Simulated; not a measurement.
# Energy of InGaAs2 along an even scaling of the cell

System: InGaAs2 (4 atoms in the cell).
Method: Kohn-Sham DFT of a periodic cell, r2SCAN, built-in PAW, no spin polarisation.

The 5 runs differ only in the geometry, by an even scaling of the cell at fixed fractional positions. The structure derives from a Materials Project entry.

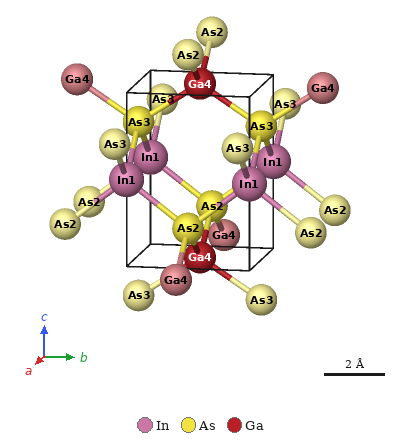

Figure 1. The structure of run 3 (ball-and-stick view of the cell of the calculation, seen slightly off an axis; neighbours outside the cell are drawn fainter; atoms are numbered from 1 in the order of the input). An atom can appear more than once, as a periodic image.

**Input of run 3**
```yaml
crystal:
  lattice:
    - [4.1966446342, 0.0, 0.0]
    - [0.0, 4.1966446342, 0.0]
    - [0.0, 0.0, 5.9221323782]
  atoms:
    - { symbol: In, position: [0.0, 0.0, 0.5] }
    - { symbol: As, position: [0.0, 0.5, 0.231525] }
    - { symbol: As, position: [0.5, 0.0, 0.768475] }
    - { symbol: Ga, position: [0.5, 0.5, 0.0] }
hamiltonian:
  xc: r2scan
  pseudopotentials: { kind: paw }
kpoints:
  mp_grid: { grid: [6, 6, 5] }
scf:
  occupations: { method: fermi_dirac, width: 0.05 }
output:
  forces: true
  stress: true
  eigenvalues: true
```

Command:
```bash
dft run input.yaml --threads 2 --pin off --max-ram 5632MiB --backend cpu --events-out ev --progress --plain --runs-dir out
```

Run 4 differs from it as follows:
```diff
-    - [4.1966446342, 0.0, 0.0]
-    - [0.0, 4.1966446342, 0.0]
-    - [0.0, 0.0, 5.9221323782]
+    - [4.2529821572, 0.0, 0.0]
+    - [0.0, 4.2529821572, 0.0]
+    - [0.0, 0.0, 6.0016335746]
```

**Results, with one run withheld**

| run | volume per atom (Å³) | free energy per atom, from the lowest run given (meV) | pressure (GPa) | gap on the mesh (eV) |
| --- | --- | --- | --- | --- |
| 1 | 25.011 | 2.30 | 1.41 | 0.45 |
| 2 | 25.543 | 0.00 | 0.00 | 0.31 |
| 3 | 26.075 | 2.12 | −1.25 | 0.19 |
| 4 | 27.139 | ? | ? | ? |
| 5 | 27.671 | 29.91 | −4.17 | 0.00 |

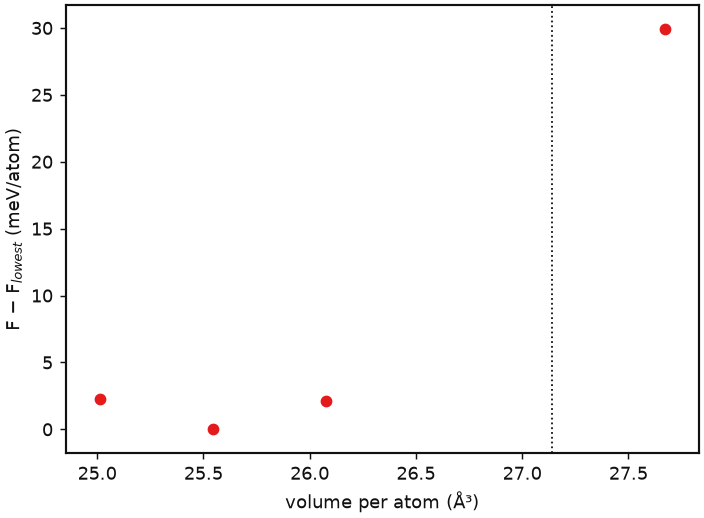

Figure 2. Free energy per atom of the runs given; the dotted line marks run 4.

Estimate the energy of run 4 from the others.

A quadratic polynomial in V^(−2/3) (the Birch–Murnaghan form), fitted to the 4 runs given, misses them by at most 0.04 meV per atom. With x = V^(−2/3) − 0.11381 Å⁻², it reads F = 1.8699 − 2469.4 x + 8.349e+05 x² (meV per atom). At run 4 it gives 17.39 meV per atom, and the run itself gives 17.48. The slope of the fit gives a pressure −dF/dV of −3.32 GPa there, and the run prints −3.30 GPa. The fit has its minimum at 25.546 Å³ per atom, where V d²F/dV² gives 61.9 GPa. Cell shape and fractional positions are held, so this is the stiffness under even scaling; the relaxed bulk modulus wasn't computed. The gap on the mesh lies between 0.00 eV (run 4) and 0.45 eV (run 1); run 4 has 0.00 eV. These are gaps of this functional on this mesh, which can miss the band edges; they aren't the measured gap.

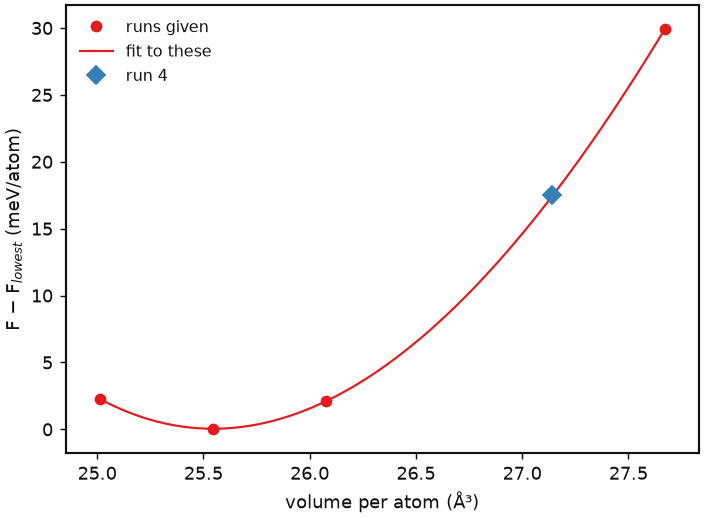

Figure 3. The fit and the withheld run.

**Output, shortened to warnings, some set-up lines, iterations and results (run 4)**
```
Basis set: ecut = 500 eV, 2757 PW (Γ), exchange–correlation on 128×128×180 points (64 copies of the dense FFT grid, shifted against one another)
Symmetry: 8 space group operations
k-points: 30 of 180 (time reversal used)
Initial density: superposition of atomic densities (neutral atoms: chi_scale 0, normalization atom), corrected by the library's trained network
[...]
SCF iter   1: F=—  HF=-19132.747114 eV  |F-HF|=—  |Δ(HF+E_count)|=         —  Δρ=6.80e-3  dr2=2.20e-2  dr2_τ=9.91e-3  ethr=1.77e-3  ⟨swp⟩=6.2  Hψ=4139  notcnv=0  defer=1
SCF iter   2: F=—  HF=-19132.756466 eV  |F-HF|=—  |Δ(HF+E_count)|=   9.35e-3  Δρ=2.23e-3  dr2=3.70e-3  dr2_τ=1.10e-4  ethr=3.93e-5  ⟨swp⟩=2.0  Hψ=2229  notcnv=0  defer=51
SCF iter   3: F=—  HF=-19132.756541 eV  |F-HF|=—  |Δ(HF+E_count)|=   7.47e-5  Δρ=1.44e-3  dr2=1.35e-3  dr2_τ=1.83e-5  ethr=6.61e-6  ⟨swp⟩=2.1  Hψ=1181  notcnv=0  defer=21
SCF iter   4: F=—  HF=-19132.756737 eV  |F-HF|=—  |Δ(HF+E_count)|=   1.96e-4  Δρ=2.46e-4  dr2=9.07e-5  dr2_τ=1.39e-6  ethr=2.41e-6  ⟨swp⟩=2.0  Hψ=1348  notcnv=0  defer=21
SCF iter   5: F=—  HF=-19132.756756 eV  |F-HF|=—  |Δ(HF+E_count)|=   1.92e-5  Δρ=8.56e-5  dr2=1.14e-5  dr2_τ=1.66e-7  ethr=1.62e-7  ⟨swp⟩=2.0  Hψ=1810  notcnv=0  defer=21
SCF iter   6: F=—  HF=-19132.756759 eV  |F-HF|=—  |Δ(HF+E_count)|=   2.94e-6  Δρ=3.99e-5  dr2=2.40e-6  dr2_τ=3.17e-8  ethr=2.03e-8  ⟨swp⟩=2.0  Hψ=1810  notcnv=0  defer=21
SCF iter   7: F=-19132.756760 eV  HF=-19132.756760 eV  |F-HF|=4.71e-8  |Δ(HF+E_count)|=   1.27e-6  Δρ=7.35e-6  dr2=6.76e-8  dr2_τ=8.44e-10  ethr=1.79e-10  ⟨swp⟩=6.4  Hψ=4491  …
SCF 1 converged in 7 iterations: F = -19132.756760 eV  dr2 = 6.76e-8
SCF converged after 7 iterations
Free energy (F): -19132.756760 eV
Harris-Foulkes:  -19132.756760 eV  (|F-HF|=4.71e-8)
Internal energy: -19132.755250 eV  (E = F + TS)
E sigma→0 (E₀):  -19132.756005 eV
Entropy (-TS):   -0.001511 eV (-0.378 meV/atom)
Fermi energy:    6.831375 eV
--- Per-component energies (eV) ---
  E_band       = -710.930515
  E_kinetic    = 561.030225
  E_local      = -7452.278293  (includes V_loc(G=0)·N_el)
  E_nonlocal   = -544.881398
  E_hartree    = 3669.180128
  E_xc         = -409.419581
  E_vxc        = -331.767901  (∫ρ·V_xc dr)
  E_paw        = -9885.410906  (= ΣΔE_a)
  E_vpaw       = -300.623638  (= ΣTr[D̂ρ^β])
  E_aug_tail   = -0.000047  (compensation charges beyond the density's cutoff)
  E_vtau       = 19.237620  (kinetic-family band-sum trace: ∫τ·v_τ [+ j·A + Jᵃ·Aᵃ] dr)
  E_ewald      = -5068.373038
  E_core_change = -2.602340  (= ΣΔE_core)
  E_smearing   = -0.001511  (= −TS)
  E_closure    = -0.000000  (closes the sum)
  Σ components = -19132.756760   (vs F -19132.756760, Δ=0.00e0)
--- Forces (eV/Å), atoms counted from 1 ---
  atom   1  In     0.00000000    -0.00000000    -0.00000000
  atom   2  As    -0.00000000     0.00000000    -0.04003652
  atom   3  As    -0.00000000     0.00000000     0.04003652
  atom   4  Ga     0.00000000    -0.00000000    -0.00000000
  max |Σ_I F_I| component: 2.52e-16 eV/Å
--- Stress (GPa, compression-positive) ---
       -3.418463       0.000000       0.000000
        0.000000      -3.418463       0.000000
        0.000000       0.000000      -3.051121
  P = ⅓ Tr σ = -3.2960 GPa (-32.960 kbar)
```

Cost: 5 timed runs behind this (r2SCAN single point; inputs of 4 atoms) took 14 s of wall time each, on 2 threads of Arm Neoverse V1. The hosts were shared, and the program was a development build.
